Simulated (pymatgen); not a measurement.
# X-ray and neutron powder patterns of LiSbO₃

LiSbO₃, triclinic, space group P1̄ (No. 2), a = 5.234 Å, b = 5.236 Å, c = 5.271 Å, α = 101.7°, β = 101.8° and γ = 119.2° (computed by DFT). The two patterns below are simulations from the same structure, for Cu Kα radiation (1.5418 Å) and neutrons of 2.41 Å (without magnetic scattering). The axis d doesn’t depend on the wavelength, so lines of the same planes stand at the same place.

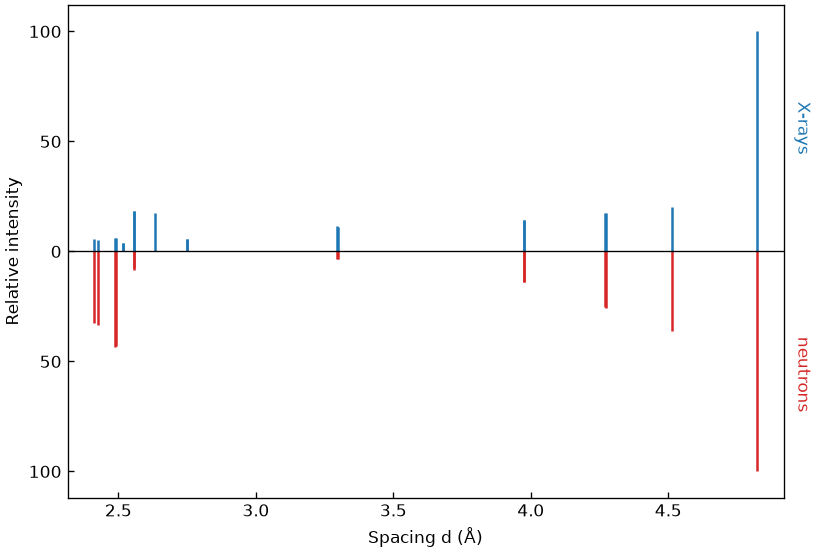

(001), at d = 4.823 Å, is the strongest line with both in the range shown. (12̄1) goes from 6 % with X-rays to 43 % with neutrons. X-rays scatter from electrons, so Sb with 51 of them outweighs Li with 3, and the atoms' scattering falls off towards small d. Neutrons scatter from nuclei, without such a fall-off, and with scattering lengths that have nothing to do with the number of electrons: 5.6 fm for Sb, 5.8 fm for O and −1.9 fm for Li. The negative sign of Li means a phase opposite to that of the other nuclei. The X-ray pattern was computed with B factors of 0.7 to 1.5 Å², the neutron pattern with the atoms at rest. Both patterns are scaled to their strongest line in the range shown; lines under about 1 % are missing. The run says nothing on whether this crystal structure is the stable one.

What the underlying runs cost (pymatgen, LiSbO3), all on 1 thread of AMD EPYC 7R43 (Zen 3), shared host:

| run | wall time |
| --- | --- |
| X-ray powder pattern | 2.8 s |
| neutron powder pattern | 2.6 s |
